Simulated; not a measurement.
# HfICl3: reading failed and doubtful runs

4 inputs were typed for HfICl3. Each is run as it stands; the log then has to tell whether the result can be used.

Method: the settings change from run to run; program: unnamed code, Gaussian basis.

## (1) The molecule

The geometry comes from an earlier relaxation with PBE0-D4 in a triple-zeta def2 set; it is a stationary point. Hf, I take a core potential in def2 sets; no spin-orbit term is included.

SMILES `[Cl][Hf]([Cl])([Cl])[I]`, 5 atoms, charge 0, spin multiplicity 1.

Atoms are counted from 1 here; the program's logs count them from 0.

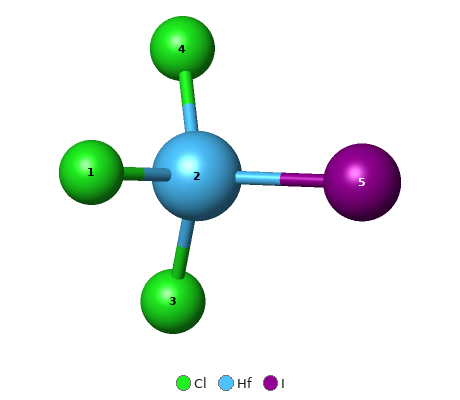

The geometry (chlorine green, hafnium blue, iodine purple); atoms are numbered from 1 in the order of the file.

## (2) Attempt 1

Input file in.yaml:

```yaml
crystal:
  periodic: [false, false, false]
  atoms:
    - {symbol: Cl, position_ang: [-0.773033, -0.301964, 2.177517]}
    - {symbol: Hf, position_ang: [0.005148, -0.082909, 0.008210]}
    - {symbol: Cl, position_ang: [2.089709, -1.075662, -0.160645]}
    - {symbol: Cl, position_ang: [-1.462889, -1.133817, -1.440902]}
    - {symbol: I, position_ang: [0.190865, 2.520752, -0.625581]}
basis:
  gaussian: {orbitals: def2-mTZVPP, fitting: {mean_field: cc-pVTZ-jkfit}}
total_charge: 1
magnetization: {spin_polarized: true, initial_magnetization: 1}
hamiltonian: {xc: {name: r2SCAN0}}
```

Launch:

```console
> dft run in.yaml --threads 4 --pin off --events-out ev --progress --plain --max-ram 10444MiB
```

Log:

```text
Functional definition: r2SCAN0
  name "r2SCAN0"
  cite "Bursch, Neugebauer, Ehlert & Grimme, J. Chem. Phys. 156, 134105 (2022) doi:10.1063/5.0086040"
  cite "Furness, Kaplan, Ning, Perdew & Sun, J. Phys. Chem. Lett. 11, 8208 (2020) doi:10.1021/acs.jpclett.0c02405"
  cite "Furness, Kaplan, Ning, Perdew & Sun, J. Phys. Chem. Lett. 11, 9248 (2020) doi:10.1021/acs.jpclett.0c03077"
  parent r2scan
  parameter a = 0.25
  parameter k0 = 0.174
  parameter k1 = 0.065
  parameter a1 = 4.9479
  exchange = (1 - a)*r2scan_x(k0 = k0, k1 = k1, a1 = a1) + a*exact_x
  correlation = r2scan_c
Error: <dir> the basis set cc-pVTZ-JKFIT has no functions for Hf
```

Wall time 0.3 s (4 threads of Arm Neoverse V1, shared host).

Diagnosis: The program refused the input. The fitting set named has no entry for an element of this molecule. Cure: leave the fitting key out, or name a set that covers all elements and suits the basis. The input also asks for charge 1 and multiplicity 2, not those of the species named; set them back first.

## (3) Attempt 2

Input file in.yaml:

```yaml
crystal:
  periodic: [false, false, false]
  atoms:
    - {symbol: Cl, position_ang: [-0.776169, -0.355932, 2.183523]}
    - {symbol: Hf, position_ang: [-0.006175, -0.045998, -0.028979]}
    - {symbol: Cl, position_ang: [2.111621, -1.066525, -0.149755]}
    - {symbol: Cl, position_ang: [-1.465716, -1.181609, -1.427658]}
    - {symbol: I, position_ang: [0.192773, 2.529009, -0.698728]}
basis:
  gaussian: {orbitals: def2-mTZVP}
magnetization: {spin_polarized: true, initial_magnetization: 2}
hamiltonian: {xc: {name: HF}}
correlation: {method: mp2, frozen_orbitals: {Cl: 9}}
accuracy: high
scf: {lower_state_search: light}
```

Same command.

Log:

```text
Functional definition: HF
  name "HF"
  cite "Fock, Z. Phys. 61, 126 (1930) doi:10.1007/BF01340294"
  parent pbe
  exchange = exact_x
  correlation = 0
Error: "frozen_orbitals" has no count for Hf
```

Wall time 0.05 s (4 threads of Arm Neoverse V1, shared host).

What is wrong: Refused before any calculation. Frozen orbitals are typed for one element alone, and the program wants a count for each. It also asks for charge 0 and multiplicity 3, another species or state than the molecule above. Its coordinates are also moved off the relaxed structure. Cure: leave frozen_orbitals out, or give every element a count that its core really has, and set charge and spin to those of the species named.

## (4) Attempt 3

Input file in.yaml:

```yaml
crystal:
  periodic: [false, false, false]
  atoms:
    - {symbol: Cl, position_ang: [-0.822519, -0.333597, 2.098905]}
    - {symbol: Hf, position_ang: [-0.192668, -0.121740, 0.037129]}
    - {symbol: Cl, position_ang: [2.199479, -1.078259, -0.205454]}
    - {symbol: Cl, position_ang: [-1.413132, -1.071809, -1.491268]}
    - {symbol: I, position_ang: [0.118712, 2.572179, -0.805991]}
basis:
  gaussian: {orbitals: def2-TZVP, nuclear_model: gaussian}
hamiltonian: {xc: {name: B2GP-PLYP}}
relax: {f_tol: 0.0001, max_steps: 2}
```

Launched as before.

Log:

```text
Functional definition: B2GP-PLYP
  name "B2GP-PLYP"
  cite "Karton, Tarnopolsky, Lamère, Schatz & Martin, J. Phys. Chem. A 112, 12868 (2008) doi:10.1021/jp801805p"
  cite "Becke, Phys. Rev. A 38, 3098 (1988) doi:10.1103/PhysRevA.38.3098"
  cite "Lee, Yang & Parr, Phys. Rev. B 37, 785 (1988) doi:10.1103/PhysRevB.37.785"
  parameter a = 0.65
  parameter c = 0.36
  exchange = (1 - a)*b88_x + a*exact_x
  correlation = (1 - c)*lyp_c + c*(mp2_os + mp2_ss)
1608 factors; integrals over basis functions are off by at most 2.0e-4 eV
mean field evaluation 1: about -46943.2710 eV, gradient 2.8e1 eV
mean field evaluation 2: about -46943.4103 eV, gradient 2.9e1 eV
mean field evaluation 4: about -46945.8691 eV, gradient 3.3e0 eV
mean field evaluation 8: about -46945.9005 eV, gradient 1.0e-1 eV
mean field evaluation 16: about -46945.9005 eV, gradient 8.8e-5 eV
mean field -46945.90054094 eV, -1725.2300238053 hartree, gradient 6.8e-6 eV, S^2 0.000000; 0 other end points of the search recorded, 0 dependent functions left out
19 core orbitals not correlated: weight in the atoms' cores, before any rotation towards them, 1.000 or more for the frozen orbitals, at most 0.000 for the correlated occupied ones
reference -46945.90067800 eV, -1725.2300288422 hartree; 25, 25 occupied and 157, 157 virtual orbitals, 1608 factors
second order -41.25284703 eV of doubles, -0.00000000 eV of singles
the calculation of the forces begins
relax step   1: F+E_penalty+E_count = -46960.75156587 eV  Δ(F+E_penalty+E_count) = +0.000e0 eV  max|allowed force component| = 6.016e0 eV/Å  Δτ_max = 0.0000 Å  (42 SCF iters, accepted)
these checks for a lower state are left out or cut short: starts, cluster_reference, orbital_swaps, neighbouring_geometries, increment
1608 factors; integrals over basis functions are off by at most 2.3e-4 eV
mean field -46946.94505551 eV, -1725.2684090078 hartree, gradient 2.7e-6 eV, S^2 0.000000; 0 other end points of the search recorded, 0 dependent functions left out
19 core orbitals not correlated: weight in the atoms' cores, before any rotation towards them, 1.000 or more for the frozen orbitals, at most 0.000 for the correlated occupied ones
reference -46946.94519193 eV, -1725.2684140209 hartree; 25, 25 occupied and 157, 157 virtual orbitals, 1608 factors
second order -41.27719740 eV of doubles, -0.00000000 eV of singles
the calculation of the forces begins
mean field evaluation 32: about -46946.7508 eV, gradient 1.1e0 eV
relax step   2: F+E_penalty+E_count = -46961.80484658 eV  Δ(F+E_penalty+E_count) = -1.053e0 eV  max|allowed force component| = 3.417e-1 eV/Å  Δτ_max = 0.1962 Å  (57 SCF iters, accepted)
Error: geometry relaxation did not converge after 2 steps: max|allowed force component| = 3.42e-1 eV/Å (threshold 1.0e-4). Raise `relax.max_steps` over both its present limit and 2, loosen `relax.f_tol`, or start from a geometry closer to equilibrium. Where this run's directory can be resumed (`checkpoint.write`), a resume goes on for up to `relax.max_steps` more
```

Run time: 40 s. Hardware: 4 threads of Arm Neoverse V1, shared host; peak memory 0.78 GiB.

Diagnosis: The run did not converge. The relaxation is allowed too few steps for its threshold. The start was also shaken off the relaxed geometry, so there is far to go. Cure: raise relax.max_steps.

## (5) Attempt 4

Input file in.yaml:

```yaml
crystal:
  periodic: [false, false, false]
  atoms:
    - {symbol: Cl, position_ang: [-0.787993, -0.271678, 2.090246]}
    - {symbol: Hf, position_ang: [-0.026660, 0.071283, -0.098702]}
    - {symbol: Cl, position_ang: [2.231000, -0.947455, -0.055264]}
    - {symbol: Cl, position_ang: [-1.452312, -1.376638, -1.475362]}
    - {symbol: I, position_ang: [-0.029259, 2.439689, -0.537974]}
basis:
  gaussian: {orbitals: def2-TZVPP}
magnetization: {spin_polarized: true, initial_magnetization: 1}
hamiltonian: {xc: {name: B97}}
accuracy: high
scf: {lower_state_search: light}
output: {forces: true}
```

Launched as before.

Log:

```text
Error: a molecule whose nuclei and cores have a total charge of 88 cannot have a net charge of 0 together with 1 unpaired electrons
```

It took 0.05 s on 4 threads of Arm Neoverse V1, shared host.

What is wrong: The program refused the input. The number of unpaired electrons doesn't fit the electron count. Its coordinates are also moved off the relaxed structure. To mend it, make charge and initial_magnetization agree: an even electron count takes an even number of unpaired electrons.

## (6) How the tries ended

```csv
attempt,level,ended,cause,time
1,r2SCAN0/def2-mTZVPP,refused,the fitting set named has no entry for an element of this molecule,0.3 s
2,MP2/def2-mTZVP,refused,"frozen orbitals are typed for one element alone, and the program wants a count for each",0.05 s
3,B2GP-PLYP/def2-TZVP,not converged,the relaxation is allowed too few steps for its threshold,40 s
4,B97/def2-TZVPP,refused,the number of unpaired electrons doesn't fit the electron count,0.05 s
```

**Reading.** 3 refused, 1 not converged. A refusal costs next to no computing time.
